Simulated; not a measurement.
# Run report: Ba₂PdO₃, single-point calculation (part 1 of 2)

The run: single-point calculation of Ba₂PdO₃ (6 atoms in the cell). Method and program: DFT PBEsol+U, scalar-relativistic, plane waves, PAW, Ueff = 2 eV on Pd atom 3 d, spin-polarised.

The structure derives from an entry of the Crystallography Open Database. It belongs to a series of runs on one base structure; here: natural orbitals of the symmetric run, filled by rank. Figures and captions count atoms from 1; the log counts them from 0 in places.

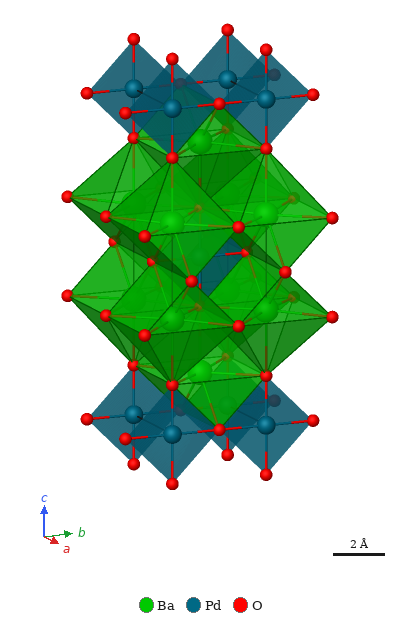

The input geometry (polyhedral view of the cell 2 times as large as that of the calculation, set on its symmetry axes, seen slightly off an axis; polyhedra are completed across the faces of the cell).

### Input file
```yaml
crystal:
  lattice:
    - [-1.9181001, 2.04000011, 6.66750036]
    - [1.9181001, -2.04000011, 6.66750036]
    - [1.9181001, 2.04000011, -6.66750036]
  atoms:
    - { symbol: Ba, position: [0.6461, 0.6461, 0.0] }
    - { symbol: Ba, position: [0.3539, 0.3539, 0.0] }
    - { symbol: Pd, position: [0.0, 0.0, 0.0], spin: 2.0 }
    - { symbol: O, position: [0.5, 0.0, 0.5] }
    - { symbol: O, position: [0.8481, 0.8481, 0.0] }
    - { symbol: O, position: [0.1519, 0.1519, 0.0] }
basis:
  ecutwfc: 420
  ecutrho_ratio: 4
kpoints:
  mp_grid: { grid: [7, 7, 7] }
hamiltonian:
  xc: pbesol
  hubbard:
    sites:
      - { site: 2, l: d, u_eff: 2.0, starting_ns: [{ spin: up, occupation_matrix: s2up }, { spin: down, occupation_matrix: s2down }] }
    occupation_matrices:
      s2up:
        matrix:
          - [0.97, 0.0, 0.0, 0.0, 0.0]
          - [0.0, 0.97, 0.0, 0.0, 0.0]
          - [0.0, 0.0, 0.97, 0.0, 0.0]
          - [0.0, 0.0, 0.0, 0.97, 0.0]
          - [0.0, 0.0, 0.0, 0.0, 0.97]
      s2down:
        matrix:
          - [0.02, 0.0, 0.0, 0.0, 0.0]
          - [0.0, 0.97, 0.0, 0.0, 0.0]
          - [0.0, 0.0, 0.97, 0.0, 0.0]
          - [0.0, 0.0, 0.0, 0.02, 0.0]
          - [0.0, 0.0, 0.0, 0.0, 0.97]
    ns_hold: { iters: 10 }
scf:
  occupations: { method: gaussian, width: 0.05 }
  lower_state_search: "off"
  max_iter: 150
output:
  forces: true
  stress: true
  eigenvalues: true
  populations: true
  hubbard: { sites: [{ site: 2, l: d }] }
  write_density: true
  write_potential: true
  elf: true
  volumetric_format: npy
magnetization:
  spin_polarized: true
```

Launch command:
```bash
dft run input.yaml --threads 4 --pin off --max-ram 6144MiB --backend cpu --events-out ev --progress --plain --runs-dir out
```

### What the program printed
```
basis.fft_grid_basis auto: the FFT boxes are laid along the combinations [[1, -1, 0], [0, 1, 0], [0, 1, 1]] of the cell's own vectors, 5.600, 7.232 and 3.836 Å long. The dense box has 40×50×27 points. Along the cell's own vectors, as sized, it would have 50×50×50, 2.31 times as many. Of the 8 symmetry operations that the crystal satisfies within crystal.symmetry.tolerance (time reversal apart; of a slab, those that keep its plane) the dense box along the cell's own vectors carries 8, and the one as laid loses 6 of those. basis.fft_grid_basis: typed keeps the cell's own vectors: state it where this run's energies or levels are differenced outside the engine with another run's, or held beside a run that keeps those vectors. Those combinations have planes normal to reciprocal vector 3, as the cell's own vectors have. Each planar average written beside output.write_density, output.write_potential has a row for each plane of the box: 27. The volumetric files lie along those combinations, not along the cell's own vectors: a cube or XSF file states them, and fields.json those of NumPy files.
Ba: projections on atomic orbitals take those of the free atom [Kr 4d10] 5s2 5p6 6s2, of charge +0.00 (hamiltonian.pseudopotentials.projection_atoms); the dataset's partial waves leave at most 9.7e-6 of an orbital's norm unspanned inside its sphere
Pd: projections on atomic orbitals take those of the free atom [Ar 3d10] 4s2 4p6 4d10, of charge +0.00 (hamiltonian.pseudopotentials.projection_atoms); the dataset's partial waves leave at most 1.0e-5 of an orbital's norm unspanned inside its sphere
O: projections on atomic orbitals take those of the free atom [He] 2s2 2p4, of charge +0.00 (hamiltonian.pseudopotentials.projection_atoms); the dataset's partial waves leave at most 1.9e-8 of an orbital's norm unspanned inside its sphere
Engine: dft, aarch64-unknown-linux-gnu
Pseudopotentials: kind: paw
Pseudopotential: Ba, paw, valence charge 10, recommended cutoff 420 eV (normal), Ba.paw
Pseudopotential: Pd, paw, valence charge 18, recommended cutoff 420 eV (normal), Pd.paw
Pseudopotential: O, paw, valence charge 6, recommended cutoff 420 eV (normal), O.paw
Functional definition: PBEsol
  exchange = pbesol_x
  correlation = pbesol_c
Crystal: 6 atoms, lattice volume = 104.358 Å³
Basis set: ecut = 420 eV, 2043 PW (Γ), FFT grids on a1−a2, a2, a2+a3, exchange–correlation on 80×100×54 points (8 copies of the dense FFT grid, shifted against one another)
Bands: 35, of which v1, the nominal top of the filled ones, is band 28 counted from 1 (27 counted from 0)
Symmetry: 8 space group operations
Space group: Immm (ITA 71), of the structure as read, at distance tolerance 4.7e-5 Å
Magnetic group: BNS 71.533 (UNI 631), of the structure as read, at distance tolerance 4.7e-5 Å
k-points: 64 of 343
Non-local potential: Ba, projectors of the file, l = 0: 3, l = 1: 2, l = 2: 2, l = 3: 2
Non-local potential: Pd, projectors of the file, l = 0: 2, l = 1: 2, l = 2: 2, l = 3: 1
Non-local potential: O, projectors of the file, l = 0: 2, l = 1: 2, l = 2: 1
PAW form: soft (Blöchl's): semilocal exchange-correlation on the pseudo side does not see the compensation charge
PAW frozen core: Ba, regenerated for the run's functional, and the local potential with it (the file was generated under x = pbe(κ = 0.804, μ = 0.2195149727645171), c = pbe(β = 0.06672455060314922))
PAW frozen core: Pd, regenerated for the run's functional, and the local potential with it (the file was generated under x = pbe(κ = 0.804, μ = 0.2195149727645171), c = pbe(β = 0.06672455060314922))
PAW frozen core: O, regenerated for the run's functional, and the local potential with it (the file was generated under x = pbe(κ = 0.804, μ = 0.2195149727645171), c = pbe(β = 0.06672455060314922))
PAW one-centre angular grid: Ba, 194 points (default); XC on 64 Gauss nodes
PAW one-centre angular grid: Pd, 590 points (default); XC on 64 Gauss nodes
PAW one-centre angular grid: O, 110 points (default); XC on 64 Gauss nodes
Initial density: superposition of atomic densities (chi_scale 0.1, normalization cell, long waves kept (reshape's long-wave potential 0.16 eV rms))
Starting moments: Σ|m| = 2 μB on 1 of 6 sites
Initial wavefunctions: pseudopotential atomic-orbital guess
Functional: x = pbesol(κ = 0.804, μ = 0.12345679012345678), c = pbesol(β = 0.046)
SCF iter   1: F=—  HF=-20339.682389 eV  |F-HF|=—  |Δ(HF+E_count)|=         —  Δρ=1.87e-1 (↑1.87e-1 ↓1.40e-1)  dr2=3.03e2  dr2_m=7.05e-1  M=1.388 μB ∫|m|=1.658 μB  β_m=0.30  ethr=3.10e-3  ⟨swp⟩=11.9  Hψ=26629  notcnv=0
preconditioner: auto → Kerker (q_TF=auto, 2.459 Å⁻¹)  [metal: Δε(μ)=0.007 eV  Ē_g=11.049 eV  σ=0.050 eV  W_gap=0.08  n_scr=32 (ndim 8)  ℏωp=24.1 eV  f_vac=0.000  D(μ)=5.31/eV (n_scr^D=50)]
spin=Collinear: Kerker preconditioning applied to the charge; magnetization (m = ρ↑ − ρ↓) channel mixes plain (no charge-response kernel on spin).
SCF iter   2: F=—  HF=-20318.874631 eV  |F-HF|=—  |Δ(HF+E_count)|=    2.08e1  Δρ=6.52e-2 (↑4.19e-2 ↓6.52e-2)  dr2=7.45e0  dr2_m=1.07e0  M=0.286 μB ∫|m|=0.738 μB  β_m=0.30  ethr=3.10e-3  ⟨swp⟩=6.7  Hψ=18855  notcnv=0  defer=237
SCF iter   3: F=—  HF=-20318.071850 eV  |F-HF|=—  |Δ(HF+E_count)|=   8.03e-1  Δρ=3.99e-2 (↑2.93e-2 ↓3.99e-2)  dr2=3.66e0  dr2_m=5.41e-1  M=0.286 μB ∫|m|=0.732 μB  β_m=0.30  ethr=3.10e-3  ⟨swp⟩=3.6  Hψ=10061  notcnv=0  defer=285
SCF iter   4: F=—  HF=-20317.486895 eV  |F-HF|=—  |Δ(HF+E_count)|=   5.85e-1  Δρ=2.15e-2 (↑2.15e-2 ↓2.01e-2)  dr2=1.55e0  dr2_m=2.90e-1  M=0.286 μB ∫|m|=0.688 μB  β_m=0.30  ethr=3.10e-3  ⟨swp⟩=3.8  Hψ=9854  notcnv=0  defer=282
SCF iter   5: F=—  HF=-20317.157225 eV  |F-HF|=—  |Δ(HF+E_count)|=   3.30e-1  Δρ=1.70e-2 (↑1.70e-2 ↓1.23e-2)  dr2=2.53e-1  dr2_m=1.64e-1  M=0.285 μB ∫|m|=0.624 μB  β_m=0.30  ethr=2.77e-3  ⟨swp⟩=4.5  Hψ=8998  notcnv=0  defer=285
SCF iter   6: F=—  HF=-20317.140078 eV  |F-HF|=—  |Δ(HF+E_count)|=   1.71e-2  Δρ=1.29e-2 (↑1.13e-2 ↓1.29e-2)  dr2=8.40e-2  dr2_m=1.15e-1  M=0.244 μB ∫|m|=0.563 μB  β_m=0.30  ethr=4.52e-4  ⟨swp⟩=4.3  Hψ=7667  notcnv=0  defer=275
Mixer restart at iter 6: flushing history
spin-set hold released at iteration 6 (site moments contracting): the magnetisation degrees of freedom join the quasi-Newton model from the next iteration; the mixer history was flushed
SCF iter   7: F=—  HF=-20317.149819 eV  |F-HF|=—  |Δ(HF+E_count)|=   9.74e-3  Δρ=9.49e-3 (↑8.78e-3 ↓9.49e-3)  dr2=5.17e-2  dr2_m=6.73e-2  M=0.212 μB ∫|m|=0.541 μB  β_m=0.65  ethr=1.50e-4  ⟨swp⟩=1.7  Hψ=5022  notcnv=0  defer=272
SCF iter   8: F=—  HF=-20317.166397 eV  |F-HF|=—  |Δ(HF+E_count)|=   1.66e-2  Δρ=2.39e-3 (↑1.33e-3 ↓2.39e-3)  dr2=1.85e-2  dr2_m=9.39e-4  M=0.134 μB ∫|m|=0.466 μB  β_m=0.61  ethr=9.23e-5  ⟨swp⟩=3.3  Hψ=7886  notcnv=0  defer=270
SCF iter   9: F=—  HF=-20317.164031 eV  |F-HF|=—  |Δ(HF+E_count)|=   2.37e-3  Δρ=8.37e-4 (↑8.17e-4 ↓8.37e-4)  dr2=6.44e-3  dr2_m=2.05e-4  M=0.120 μB ∫|m|=0.456 μB  β_m=0.80  ethr=3.31e-5  ⟨swp⟩=2.0  Hψ=6912  notcnv=0  defer=270
SCF iter  10: F=—  HF=-20317.163145 eV  |F-HF|=—  |Δ(HF+E_count)|=   8.86e-4  Δρ=2.81e-4 (↑2.81e-4 ↓2.77e-4)  dr2=1.68e-3  dr2_m=4.67e-6  M=0.119 μB ∫|m|=0.451 μB  β_m=0.90  ethr=1.15e-5  ⟨swp⟩=1.7  Hψ=5774  notcnv=0  defer=270
SCF iter  11: F=—  HF=-20317.162797 eV  |F-HF|=—  |Δ(HF+E_count)|=   3.49e-4  Δρ=1.55e-4 (↑1.55e-4 ↓1.45e-4)  dr2=9.48e-5  dr2_m=4.90e-6  M=0.116 μB ∫|m|=0.449 μB  β_m=0.90  ethr=3.00e-6  ⟨swp⟩=2.1  Hψ=7216  notcnv=0  defer=268
Mixer restart at iter 11: flushing history
SCF iter  12: F=—  HF=-20317.173844 eV  |F-HF|=—  |Δ(HF+E_count)|=         —  Δρ=1.37e-4 (↑1.37e-4 ↓1.33e-4)  dr2=9.87e-5  dr2_m=1.08e-6  M=0.115 μB ∫|m|=0.448 μB  β_m=0.90  ethr=1.69e-7  ⟨swp⟩=1.8  Hψ=5366  notcnv=0  defer=268
SCF iter  13: F=—  HF=-20318.294574 eV  |F-HF|=—  |Δ(HF+E_count)|=    1.12e0  Δρ=6.55e-3 (↑5.53e-3 ↓6.55e-3)  dr2=9.96e-3  dr2_m=3.08e-2  M=0.013 μB ∫|m|=0.199 μB  β_m=0.40  ethr=1.69e-7  ⟨swp⟩=4.2  Hψ=11122  notcnv=0  defer=267
SCF iter  14: F=—  HF=-20318.324888 eV  |F-HF|=—  |Δ(HF+E_count)|=   3.03e-2  Δρ=4.65e-3 (↑4.65e-3 ↓4.14e-3)  dr2=2.36e-3  dr2_m=1.71e-2  M=0.001 μB ∫|m|=0.142 μB  β_m=0.77  ethr=1.69e-7  ⟨swp⟩=3.1  Hψ=12227  notcnv=0  defer=267
SCF iter  15: F=—  HF=-20318.351109 eV  |F-HF|=—  |Δ(HF+E_count)|=   2.62e-2  Δρ=2.72e-3 (↑7.57e-4 ↓2.72e-3)  dr2=9.77e-3  dr2_m=1.53e-3  M=0.000 μB ∫|m|=0.048 μB  β_m=0.79  ethr=1.69e-7  ⟨swp⟩=3.1  Hψ=11620  notcnv=0  defer=267
SCF iter  16: F=—  HF=-20318.351804 eV  |F-HF|=—  |Δ(HF+E_count)|=   6.94e-4  Δρ=5.95e-4 (↑5.95e-4 ↓2.93e-4)  dr2=3.76e-4  dr2_m=1.07e-4  M=-0.000 μB ∫|m|=0.010 μB  β_m=0.83  ethr=1.69e-7  ⟨swp⟩=3.0  Hψ=10702  notcnv=0  defer=267
SCF iter  17: F=—  HF=-20318.351808 eV  |F-HF|=—  |Δ(HF+E_count)|=   4.24e-6  Δρ=2.89e-4 (↑1.03e-4 ↓2.89e-4)  dr2=1.09e-4  dr2_m=1.81e-5  M=-0.000 μB ∫|m|=0.005 μB  β_m=0.88  ethr=1.69e-7  ⟨swp⟩=2.0  Hψ=7482  notcnv=0  defer=267
SCF iter  18: F=—  HF=-20318.351799 eV  |F-HF|=—  |Δ(HF+E_count)|=   8.71e-6  Δρ=1.06e-4 (↑5.28e-5 ↓1.06e-4)  dr2=2.67e-5  dr2_m=2.90e-6  M=0.000 μB ∫|m|=0.002 μB  β_m=0.92  ethr=1.69e-7  ⟨swp⟩=1.6  Hψ=5700  notcnv=0  defer=267
SCF iter  19: F=—  HF=-20318.351798 eV  |F-HF|=—  |Δ(HF+E_count)|=   1.42e-6  Δρ=3.89e-5 (↑3.89e-5 ↓3.47e-5)  dr2=9.79e-6  dr2_m=2.54e-7  M=0.000 μB ∫|m|=0.000 μB  β_m=0.96  ethr=4.77e-8  ⟨swp⟩=2.4  Hψ=7306  notcnv=0  defer=267
SCF iter  20: F=—  HF=-20318.351797 eV  |F-HF|=—  |Δ(HF+E_count)|=   9.62e-7  Δρ=3.03e-5 (↑3.03e-5 ↓2.96e-5)  dr2=5.67e-6  dr2_m=8.44e-9  M=0.000 μB ∫|m|=0.000 μB  β_m=0.83  ethr=1.75e-8  ⟨swp⟩=2.0  Hψ=7152  notcnv=0  defer=267
SCF iter  21: F=—  HF=-20318.351796 eV  |F-HF|=—  |Δ(HF+E_count)|=   1.14e-6  Δρ=9.63e-6 (↑9.63e-6 ↓6.44e-6)  dr2=2.68e-7  dr2_m=2.92e-8  M=-0.000 μB ∫|m|=0.000 μB  β_m=0.92  ethr=1.01e-8  ⟨swp⟩=2.0  Hψ=6163  notcnv=0  defer=267
iter 22 did not close the SCF: its close was put off for a magnetic moment that had not settled (scf_convergence_deferred on its scf_iter line)
SCF iter  22: F=-20318.351796 eV  HF=-20318.351796 eV  |F-HF|=1.21e-8  |Δ(HF+E_count)|=   2.98e-8  Δρ=2.07e-6 (↑1.93e-6 ↓2.07e-6)  dr2=2.34e-8  dr2_m=2.11e-9  M=0.000 μB ∫|m|=0.000 μB  β_m=0.96  ethr=1.79e-10  ⟨swp⟩=20.1  Hψ=41395  notcnv=0
iter 23 did not close the SCF: its close was put off for a magnetic moment that had not settled (scf_convergence_deferred on its scf_iter line)
SCF iter  23: F=-20318.351796 eV  HF=-20318.351796 eV  |F-HF|=1.69e-9  |Δ(HF+E_count)|=  1.31e-10  Δρ=9.54e-7 (↑6.65e-7 ↓9.54e-7)  dr2=4.68e-9  dr2_m=2.13e-10  M=0.000 μB ∫|m|=0.000 μB  β_m=0.98  ethr=4.18e-11  ⟨swp⟩=5.8  Hψ=24451  notcnv=0
SCF iter  24: F=-20318.351796 eV  HF=-20318.351796 eV  |F-HF|=2.04e-10  |Δ(HF+E_count)|=  2.40e-10  Δρ=3.04e-7 (↑2.00e-7 ↓3.04e-7)  dr2=3.88e-10  dr2_m=2.65e-11  M=-0.000 μB ∫|m|=0.000 μB  ethr=8.36e-12  ⟨swp⟩=5.8  Hψ=23919  notcnv=0
WARN: the starting moments were not kept: the SCF closed with an absolute magnetisation of 6.5e-6 μB, where they sum to 2 μB in size (1 site). That is at most 0.1 of that sum. Measured as dr2_m measures the in/out step, that magnetisation stands 6.7e-12 eV from none, at or under the dr2_threshold of 1.0e-7 eV: it is no larger than a step whose dr2_m would equal this threshold. The system may hold no moment; this SCF shows only that its start led to no more than that. To try another start: raise the starting moments (crystal.atoms[].spin, magnetization.per_species, magnetization.initial_magnetization, or on a non-collinear deck that types none of these the spinor_matrix: blocks that start its atoms; where the total moment is fixed, keep their sum and leave initial_magnetization as it is; typed ones take the place of any that the run laid by itself, positive ones on a crystal's lanthanoids without a Hubbard term where scf.initial_density.shell_occupations: [] is typed) or, if the notice of its spin-set hold's release reads "site moments contracting" or "site moments show no strong build", lengthen the hold (scf.mixing.spin_hold: { on: { confirm: 4 } }). Each may lead to a state that holds a moment. A second SCF, from the converged charge density, with the starting moments and any scf.initial_density.shell_occupations laid on it anew, would have followed, and was not run: the deck does not ask for one (magnetization.retry_lost_moments is false, the default). To let it run, set magnetization.retry_lost_moments: true and run the deck again, where that key's refused combinations let it; where memory then withholds it, that run's warning says so.
SCF 1 converged in 24 iterations: F = -20318.351796 eV  dr2 = 3.88e-10
  greatest PAW one-centre occupation: 0.999 electrons in one spin orbital (limit 2), on the Pd atom at site 2 (counted from 0), in its partial waves of l = 0
```

Cost: the run behind this (6 atoms in its input) needed 30 s of wall time on 4 threads of Arm Neoverse V1, with a peak memory of 0.8 GiB. The host was shared, so the time is rough. The program was a development build.
